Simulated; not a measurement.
System: GdTlTe2, space group R-3m.

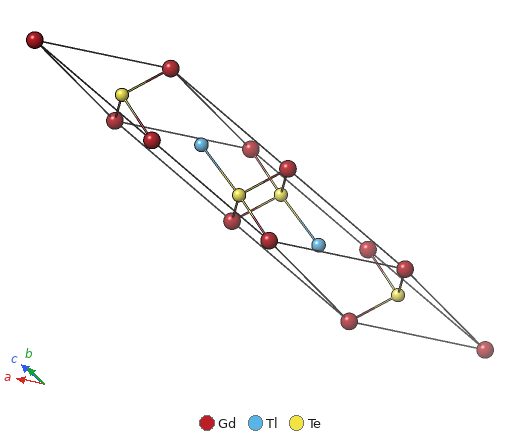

The structure (gadolinium red, thallium blue, tellurium yellow). Bonds to atoms that aren't drawn are left out. Some periodic images of atoms are drawn too.

```xyz
8
Lattice="2.2462 1.2968 8.1287 -2.2462 1.2968 8.1287 0.0000 -5.1874 16.2573" Properties=species:S:1:pos:R:3 pbc="T T T"
Gd    0.0000    0.0000    0.0000
Gd    0.0000   -2.5937    8.1287
Tl    0.0000    0.0000   12.1930
Tl    0.0000   -2.5937   20.3216
Te    0.0000    0.0000   18.0068
Te    0.0000   -2.5937   26.1354
Te    0.0000    0.0000    6.3792
Te    0.0000   -2.5937   14.5078
```

Computed with an electronic-structure code: PBEsol with U = 6 eV on Gd f; plane-wave spin-polarised DFT, collinear, default PAW files, self-consistent single point. Settings: cutoff 420 eV, 8×8×4 k-mesh, Fermi-Dirac occupations, smearing width 0.02 eV, initial order antiferro q=(0,0,1/2) +-, supercell matrix ([1, 0, 0], [0, 1, 0], [0, 0, 2]), start orbitals atoms, starting moments 7 -7 0 0 0 0 0 0 μB. Functional: PBEsol with U = 6 eV on Gd f. The cell is a computed entry of a database, at its computed volume; whether it is the phase that this substance takes at low temperature was not checked, so the results belong to this structure alone. The 4f shell is half filled, so it carries no orbital moment to first order.

**Question.** What does the calculation give for the site moment?

By Hund's rule a half-filled 4f shell holds seven parallel spins, so Gd carries about 7 μB. Opposed moments of equal size cancel, so the cell has no net moment. Symmetry leaves 3 kinds of site among the 8 atoms, and equivalent atoms carry values of equal size. Of the site moment by atom, the largest in size is 7.06 μB, on Gd1.

Site moment by atom:

```csv
atom,site moment (μB)
Gd1,7.06
Gd2,-7.06
Tl3,0.00
Tl4,0.00
Te5,0.01
Te6,-0.01
Te7,-0.01
Te8,0.01
```

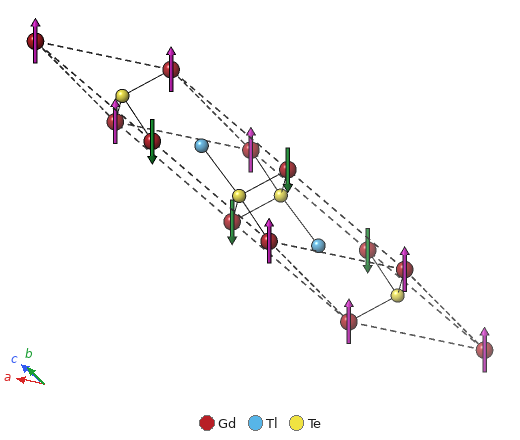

Site moment as arrows, the longest 7.06 μB. Up and down stand for the sign. Arrows give size and sign along the axis of quantisation, drawn up and down the page. The two directions have two colours.

Run time: 79 s on 2 threads of Arm Neoverse V2, shared host (SCF, PBEsol+U, spin-polarised, GdTlTe2, 8 atoms, k-mesh 8×8×4, cutoff 420 eV).

[Logs and program files are shortened in this print: banners, set-up blocks, solver, clock and traceback lines can be left out without a mark of their own.]

[Logs are printed without paths, hosts, clocks, repeated set-up lines and the standing remarks that a program may print on its own settings, such as how far it seeks lower states.]

[Hosts, paths, dates, database ids (printed as entryN), source tags and the programs' standing remarks are cut or masked in the printed files.]

[Where a cell is said to come from a database of computed structures, the database is the Materials Project.]
